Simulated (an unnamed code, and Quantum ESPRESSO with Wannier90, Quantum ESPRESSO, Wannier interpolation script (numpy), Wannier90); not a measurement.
# Do two codes agree on the Hall response of Ni?

Aim: run one cell of Ni through two programs and see how far the Hall conductivities agree.

Calculated with the unnamed code, and Quantum ESPRESSO with Wannier90; PBE, plane waves, spinors with spin–orbit coupling; Wannier interpolation.

**What experiment says.** Anomalous Hall conductivity: -646 S/cm (counted along the magnetisation); bulk nickel, as quoted in X. Wang, D. Vanderbilt, J. R. Yates and I. Souza, arXiv:0708.0858 (2007), Table II.

Most raw output is cut from this account.

**1. Starting point**

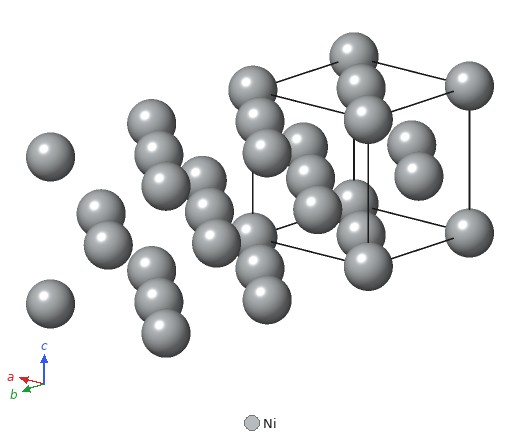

The starting structure, seen from a free direction (nickel light grey). 1×3×1 cells are drawn. This picture shows the conventional cell, with its axes. Some periodic images of atoms are drawn too.

The cell is taken from the Crystallography Open Database. 

**2. SCF on spinors, the unnamed code**

Anomalous and spin Hall currents need spin–orbit coupling here, so the states are spinors from the start. The run fixes the density and the energy scale for the windows of the Wannier step. With the coupling on, the direction of the moments lowers the symmetry and decides which components may be finite. A path through the zone is solved too, as a test for the model.

Starting order: parallel moments, majority spin along (0.00, 0.00, 1.00).

The input, input.yaml:

```yaml
crystal:
  lattice:
    - [0.0, 1.761935, 1.761935]
    - [1.761935, 0.0, 1.761935]
    - [1.761935, 1.761935, 0.0]
  atoms:
    - { symbol: Ni, position: [0.0, 0.0, 0.0], spin: 1.0, spin_axis: [0.0, 0.0, 1.0] }
kpoints:
  mp_grid: { grid: [10, 10, 10] }
  band_path:
    path:
      - [0.0, 0.0, 0.0]
      - [0.5, 0.0, 0.5]
      - [0.625, 0.25, 0.625]
      - [0.375, 0.375, 0.75]
      - [0.0, 0.0, 0.0]
      - [0.5, 0.5, 0.5]
    npoints: 15
scf:
  occupations: { method: fermi_dirac, width: 0.05 }
  n_extra_bands: 10
  max_iter: 120
hamiltonian:
  xc: pbe
  pseudopotentials: { kind: nc_fr }
magnetization:
  noncollinear: true
  spin_orbit: true
basis:
  ecutwfc: 1070.0
output:
  write_bands: true
  eigenvalues: true
checkpoint:
  write: ck
```

The run is started by

```
dft run input.yaml --threads 2 --pin off --max-ram 6144MiB --backend cpu --events-out ev --progress --plain --runs-dir out
```

The job ended after 23 s (2 threads of Arm Neoverse V2, shared host; peak memory 0.39 GiB; 45 s of CPU time).

Numbers from this step:

```yaml
fermi_energy: 18.50 eV
magnetization: 0.7236 μB
```

The run ends ferromagnetic, in the typed pattern.

The cutoff lies under the one recommended for these potentials, to save time; total energies need not be converged at it.

**3. The Wannier set**

Hall sums need up to millions of k-points, far too many to solve directly. Wannier functions carry the Hamiltonian from a coarse mesh to any point. States in the frozen window are kept exactly on the mesh, and the wide outer window gives the s and p orbitals states to project on.

Trial orbitals: Ni 4s, Ni 4p and Ni 3d (18 spinor functions). The windows are counted from the Fermi energy of the run before: outer to 48.0 eV above it, frozen to 3.0 eV.

input.yaml, the sections that differ from step 2:

```yaml
kpoints:
  mp_grid: { grid: [10, 10, 10] }
checkpoint:
  read: ck
  post_process_only: true
output:
  wannier:
    kmesh: [7, 7, 7]
    projections:
      - { species: Ni, l: s, shell: 4 }
      - { species: Ni, l: p, shell: 4 }
      - { species: Ni, l: d, shell: 3 }
    seedname: w
    disentanglement:
      window: [9.21, 66.5]
      frozen_window: [9.21, 21.5]
      conv_tol: 1.0e-07
      mix: 1.0
    minimise: true
    conv_tol: 1.0e-05
    max_iter: 1500
    write_tb: true
    ahc: { kmesh: [21, 21, 21], sigma_tolerance_s_per_cm: 10.0 }
# crystal, scf, hamiltonian, magnetization, basis: as in step 2
```

The job ended after 2.7 min (2 threads; peak memory 1 GiB; 5.4 min of CPU time).

Numbers from this step:

- gauge-invariant spread: 9.517 Å²
- total spread: 12.21 Å²
- line searches of the spread: 48
- subspace iterations: 41
- mean miss of frozen states between mesh points: 0.007136 eV

The run warns that some states missed the solver's threshold; the test on the path below shows whether that reached the model.

**4. Berry-phase sums**

Now the model is summed over the zone. Several meshes show the convergence; the finer ones use the symmetry of the state to skip equivalent points.

A script picks the subspace from the projections, lowers the spread by a short descent, and takes spin and orbital operators from the orthonormalised projections. Pairs of states closer than 0.02 eV are damped in the spin and orbital sums (the key broadening serves the optics alone). Meshes are rounded to multiples of the Wannier mesh, and the results are averaged over the point group, which imposes its zeros and equalities. The tops of the windows are set anew from the energies on the Wannier mesh. The key l_leaves_out drops the listed p shells from the orbital operator. Vectors are given as (σ_yz, σ_zx, σ_xy). The axis is that of the majority spin, which the programs print as a positive magnetization (up less down electrons); the magnetic moment of electrons points against their spin, so papers that count along it give the other sign.

The input, berry.in:

```
seed = w
model = projections
fermi_energy = 18.50460
temperature = 100
threads = 2
electrons = 10
moments = 0.000 0.000 0.737
meshes = 35 35 35  70 70 70  105 105 105
reduce_mesh = true
outer_window = 9.21 59.97
frozen_window = 9.21 21.50
subspace_iterations = 15
spread_steps = 150
start = atomic
l_leaves_out = 2  # p shells of the metals
broadening = 0.1
plane = -0.5 -0.5 -0.0  1 0 0  0 1 0
plane_points = 61
node_window = 0.2
node_mesh = 14
tight_binding_limit = true
bands_file = bands.tsv
path = 0 0 0  0.5 0 0.5  0.625 0.25 0.625  0.375 0.375 0.75  0 0 0  0.5 0.5 0.5
check_window = 1.5
```

The run is started by

```
python berry.py berry.in
```

It took 66 s on 2 threads; peak memory 0.49 GiB; 1.9 min of CPU time.

The model follows the run's bands within 1.5 eV of the Fermi energy to 12 meV r.m.s. and 102 meV at worst, inside the 50 and 400 meV that were set as limits.

On the meshes from coarse to fine the Hall conductivity along the spin axis at 100 K reads 2406, 2797 and 2347 S/cm. The last step changes it by about 19 %, so the sum is not converged.

On the meshes from coarse to fine the spin Hall component z:xy at 100 K reads 1386, 1533 and 1360 (hbar/e) S/cm. The last step changes it by about 13 %, so the sum is not converged.

T = 100 K, mesh [105, 105, 105]. The anomalous Hall conductivity, xy by shift of the Fermi energy, zero at the neutral filling:

| shift of the Fermi energy (eV) | anomalous Hall conductivity, xy (S/cm) |
| --- | --- |
| -1.4 | -417 |
| -1.2 | -875 |
| -1.0 | -1768 |
| -0.8 | -2764 |
| -0.6 | -736 |
| -0.4 | -220 |
| -0.2 | 398 |
| 0.0 | 2347 |
| 0.2 | 1330 |
| 0.4 | 435 |
| 0.6 | 213 |
| 0.8 | 138 |
| 1.0 | 97.5 |
| 1.2 | 72.8 |
| 1.4 | 56.3 |

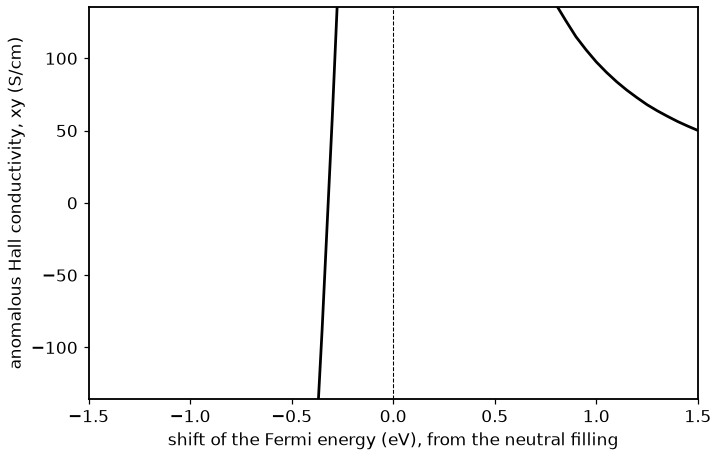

Anomalous Hall conductivity, xy, plotted against shift of the Fermi energy. Below 1 eV the curve runs off the scale.

T = 100 K, mesh [105, 105, 105]. Table of spin Hall conductivity, z:xy by shift of the Fermi energy, zero at the neutral filling:

```csv
shift of the Fermi energy (eV),"spin Hall conductivity, z:xy ((hbar/e) S/cm)"
-1.4,-677
-1.2,-221
-1.0,185
-0.8,1321
-0.6,255
-0.4,272
-0.2,504
0.0,1360
0.2,879
0.4,332
0.6,200
0.8,148
1.0,116
1.2,94.9
1.4,79.2
```

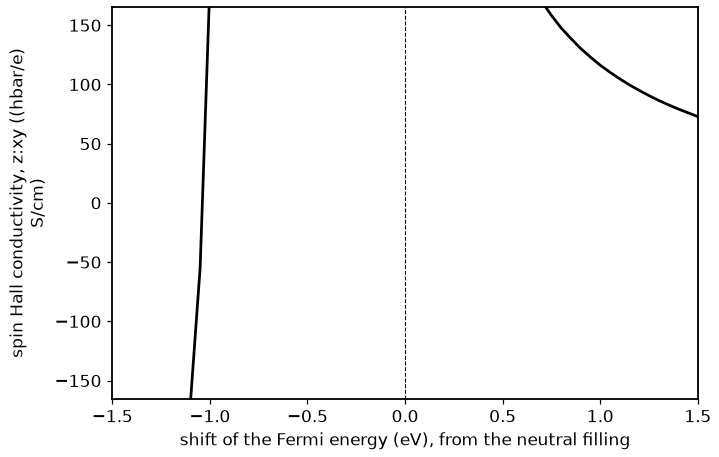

Spin Hall conductivity, z:xy against shift of the Fermi energy. Below 1 eV the curve runs off the scale.

**5. The state with spin–orbit coupling, Quantum ESPRESSO**

The second program starts from the same cell and the same pattern of moments (typed as fractions of the valence charge, somewhat larger).

Starting order: parallel moments, majority spin along (0.00, 0.00, 1.00).

The input, scf.in:

```
&control
  calculation = 'scf', prefix = 'w', outdir = './tmp', pseudo_dir = './pseudo'
/
&system
  ibrav = 0, nat = 1, ntyp = 1
  ecutwfc = 66
  occupations = 'smearing', smearing = 'fd', degauss = 0.003675
  nbnd = 29
  noncolin = .true., lspinorb = .true.
  starting_magnetization(1) = 0.083, angle1(1) = 0.0000, angle2(1) = 0.0000
/
&electrons
  conv_thr = 1e-09, mixing_beta = 0.4, mixing_mode = 'plain', electron_maxstep = 100
/
CELL_PARAMETERS angstrom
 0.00000000 1.76193500 1.76193500
 1.76193500 0.00000000 1.76193500
 1.76193500 1.76193500 0.00000000
ATOMIC_SPECIES
 Ni 1.0 Ni.upf
ATOMIC_POSITIONS crystal
 Ni 0.00000000 0.00000000 0.00000000
K_POINTS automatic
 13 13 13 0 0 0
```

The run is started by

```
OMP_NUM_THREADS=1 mpirun -n 2 pw.x -nk 2 -in scf.in > scf.out
```

Numbers from this step:

```
Fermi energy           : 18.46 eV
magnetization          : 0, 0, 0.63 μB
absolute magnetization : 0.73 μB
```

The run ends ferromagnetic, in the typed pattern.

**6. States on the Wannier mesh**

This interface needs every point of a uniform mesh, without symmetry, and many empty states for the outer window.

The input, nscf.in:

```
&control
  calculation = 'nscf', prefix = 'w', outdir = './tmp', pseudo_dir = './pseudo', verbosity = 'low'
/
&system
  ibrav = 0, nat = 1, ntyp = 1
  ecutwfc = 66
  occupations = 'smearing', smearing = 'fd', degauss = 0.003675
  nbnd = 46
  noncolin = .true., lspinorb = .true.
  starting_magnetization(1) = 0.083, angle1(1) = 0.0000, angle2(1) = 0.0000
  nosym = .true., noinv = .true.
/
&electrons
  conv_thr = 1e-09, mixing_beta = 0.4, mixing_mode = 'plain', electron_maxstep = 100, diago_full_acc = .true.
/
CELL_PARAMETERS angstrom
 0.00000000 1.76193500 1.76193500
 1.76193500 0.00000000 1.76193500
 1.76193500 1.76193500 0.00000000
ATOMIC_SPECIES
 Ni 1.0 Ni.upf
ATOMIC_POSITIONS crystal
 Ni 0.00000000 0.00000000 0.00000000
K_POINTS crystal
343
 0.0000000000 0.0000000000 0.0000000000 0.00291545
 0.0000000000 0.0000000000 0.1428571429 0.00291545
 0.0000000000 0.0000000000 0.2857142857 0.00291545
 ... (the rest of the uniform mesh)
```

The run is started by

```
OMP_NUM_THREADS=1 mpirun -n 2 pw.x -nk 2 -in nscf.in > nscf.out
```

**7. Overlaps, projections and spin matrices**

Overlaps between neighbouring points give spreads and the position operator; the spin matrices serve the spin current.

The input, pw2wan.in:

```
&inputpp
  outdir = './tmp', prefix = 'w', seedname = 'w'
  write_mmn = .true., write_amn = .true., write_spn = .true., spn_formatted = .true., write_uHu = .true.
/
```

The run is started by

```
OMP_NUM_THREADS=1 mpirun -n 2 pw2wannier90.x -in pw2wan.in > pw2wannier90.out
```

**8. Wannier90**

The subspace is chosen for smoothness across the zone with the frozen states kept; with no localisation steps the functions are the projections of the trial orbitals on that subspace.

The input, w.win:

```
num_wann = 18
num_bands = 38
exclude_bands = 1-8
dis_win_max = 60.22
dis_froz_max = 21.46
dis_num_iter = 100
dis_conv_tol = 1e-7
dis_mix_ratio = 0.8
num_iter = 0
conv_tol = 1e-6
conv_window = 4
num_print_cycles = 50
guiding_centres = true
spinors = true
spn_formatted = true
write_u_matrices = true
begin projections
f=0.000000,0.000000,0.000000:s;p;d
end projections
begin unit_cell_cart
ang
 0.00000000 1.76193500 1.76193500
 1.76193500 0.00000000 1.76193500
 1.76193500 1.76193500 0.00000000
end unit_cell_cart
begin atoms_frac
Ni 0.00000000 0.00000000 0.00000000
end atoms_frac
mp_grid = 7 7 7
begin kpoints
 0.0000000000 0.0000000000 0.0000000000
 0.0000000000 0.0000000000 0.1428571429
 0.0000000000 0.0000000000 0.2857142857
 ... (the rest of the uniform mesh)
end kpoints
```

The run is started by

```
OMP_NUM_THREADS=1 mpirun -n 2 wannier90.x w > wannier90.out
```

This step gave:

| Quantity | Value |
| --- | --- |
| gauge-invariant spread | 10.49 Å² |
| diagonal spread | 3.86e-5 Å² |
| off-diagonal spread | 9.593 Å² |
| total spread | 20.08 Å² |

Interpolated by postw90 (geninterp) along a path through the zone, the model misses the run's bands near the Fermi energy by 26 meV r.m.s. (171 meV at most).

**9. Berry-phase sums**

The same sums are made on Wannier90's model.

A script takes Wannier90's subspace and gauge as they are, with no iterations of its own, and reads the exact spin matrices. Pairs of states closer than 0.02 eV are damped in the spin and orbital sums (the key broadening serves the optics alone). Meshes are rounded to multiples of the Wannier mesh, and the results are averaged over the point group, which imposes its zeros and equalities. Vectors are given as (σ_yz, σ_zx, σ_xy). The axis is that of the majority spin, which the programs print as a positive magnetization (up less down electrons); the magnetic moment of electrons points against their spin, so papers that count along it give the other sign.

The input, berry.in:

```
seed = w
model = wannier90
reduce_mesh = true
fermi_energy = 18.46237
temperature = 100
threads = 2
electrons = 10
moments = 0.000 0.000 0.669
meshes = 35 35 35  70 70 70  105 105 105
outer_window = 9.17 60.22
frozen_window = 9.17 21.46
broadening = 0.1
plane = -0.5 -0.5 -0.0  1 0 0  0 1 0
plane_points = 61
node_window = 0.2
node_mesh = 14
```

The run is started by

```
python berry.py berry.in
```

Elapsed: 60 s, on 2 threads; peak memory 0.39 GiB; 1.8 min of CPU time.

The model follows the run's bands within 1.5 eV of the Fermi energy to 26 meV r.m.s. and 171 meV at worst, inside the 50 and 400 meV that were set as limits.

On the meshes from coarse to fine the Hall conductivity along the spin axis at 100 K reads 2247, 3119 and 2277 S/cm. The last step changes it by about 37 %, so the sum is not converged.

On the meshes from coarse to fine the spin Hall component z:xy at 100 K reads 1333, 1614 and 1316 (hbar/e) S/cm. The last step changes it by about 23 %, so the sum is not converged.

**10. Side by side**

Potentials: norm-conserving in the unnamed code, norm-conserving in Quantum ESPRESSO (the same PseudoDojo files). Cutoffs 1070 and 898 eV, self-consistent meshes 10×10×10 and 13×13×13, smearing 0.05 and 0.05 eV.

| quantity | unnamed code | Quantum ESPRESSO |
| --- | --- | --- |
| Hall conductivity along the spin axis (S/cm) | 2348 | 2277 |
| spin Hall conductivity ((hbar/e) S/cm) | 1360 | 1316 |
| miss along the path near the Fermi energy, r.m.s. (eV) | 0.01249 | 0.0258 |

The runs together. Table of anomalous Hall conductivity by shift of the Fermi energy, zero at the neutral filling:

```csv
shift of the Fermi energy (eV),unnamed code (S/cm),Quantum ESPRESSO (S/cm)
-1.4,-417,-1244
-1.2,-875,-516
-1.0,-1768,-1158
-0.8,-2764,-2708
-0.6,-736,-2276
-0.4,-220,-371
-0.2,398,425
0.0,2347,2277
0.2,1330,1174
0.4,435,391
0.6,213,193
0.8,138,126
1.0,97.5,88.4
1.2,72.8,66.0
1.4,56.3,51.0
```

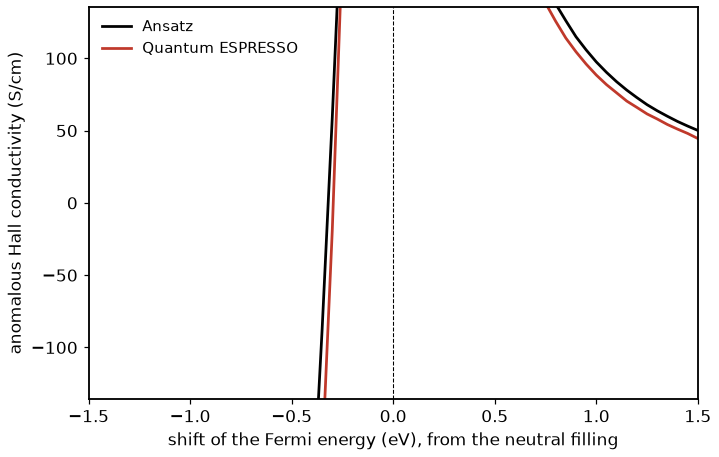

Anomalous Hall conductivity against shift of the Fermi energy. Below 1 eV the curve runs off the scale.

**11. Outcome**

```
Hall conductivity along the spin axis, unnamed          : 2348 S/cm
Hall conductivity along the spin axis, Quantum ESPRESSO : 2277 S/cm
spin Hall conductivity, unnamed                         : 1360 (hbar/e) S/cm
spin Hall conductivity, Quantum ESPRESSO                : 1316 (hbar/e) S/cm
```

**Reading.** The Hall conductivities, 2348 and 2277, differ by 3.0 % of the larger, which lies inside the last mesh step of the sums (842), so no difference between the programs is shown. The spin Hall conductivities, 1360 and 1316, differ by 3.2 % of the larger, which lies inside the last mesh step of the sums (298), so no difference between the programs is shown. In doubt for the unnamed code: the Hall value (not converged in the mesh) and the spin Hall value (not converged in the mesh). A shift of the Fermi energy by ±0.1 eV moves the largest component of the unnamed-code model between 1345 and 2441 S/cm, so doping, disorder or another functional can change it much. In doubt for Quantum ESPRESSO: the Hall value (not converged in the mesh) and the spin Hall value (not converged in the mesh). Over the scan the two curves (xy) lie furthest apart at a shift of -0.60 eV (-736 against -2276), which is 43 % of the larger curve's peak. Both models are summed by one script on like meshes, so this tests the states and the Wannier functions, not the sum. The spin operators differ too: projected for the unnamed code, exact for Quantum ESPRESSO. postw90, at 0 K, on coarse meshes and at the typed Fermi energy, gives a Hall vector of (-2, -2, 704) S/cm on 21×21×21 and a spin Hall component z:xy of 541 on 21×21×21; sums at 0 K on such meshes scatter widely, and this one lies far from the dense value. The self-consistent runs give net moments of 0.72 and 0.63 μB a cell. In the results only the spin Hall component with the spin along the moments is given; where spin–orbit splittings are small, it also hangs on the damping of close pairs (0.02 eV here). Only the intrinsic part is computed; wherever there are carriers, scattering adds side-jump and skew parts of either sign. The typed magnetic state was kept.

Computed beside measured (counted along the magnetisation):

```csv
run,computed (S/cm),measured,ratio
unnamed code,-2348,-646,3.63
Quantum ESPRESSO,-2277,-646,3.52
```

Verdict: The last run gives 3.52 of the measured value, a clear miss. The cited paper computes -2203 S/cm itself, close to the value here, so the miss is not peculiar to this run. The direction of the moments in the measurement isn't matched here. Measured values hold side-jump and skew-scattering parts, disorder and temperature, and differ between samples; the intrinsic part is sensitive to where the functional puts states near the Fermi energy.

[Logs and program files are shortened in this print: banners, set-up blocks, solver, clock and traceback lines can be left out without a mark of their own.]

[Logs are printed without paths, hosts, clocks, repeated set-up lines and the standing remarks that a program may print on its own settings, such as how far it seeks lower states.]

[Hosts, paths, dates, database ids (printed as entryN), source tags and the programs' standing remarks are cut or masked in the printed files.]

[Where a cell is said to come from a database of computed structures, the database is the Materials Project.]

[Lattice constants of own cells that a recipe calls measured were typed without a cited source.]

[This study's Quantum ESPRESSO runs used version 7.5.]
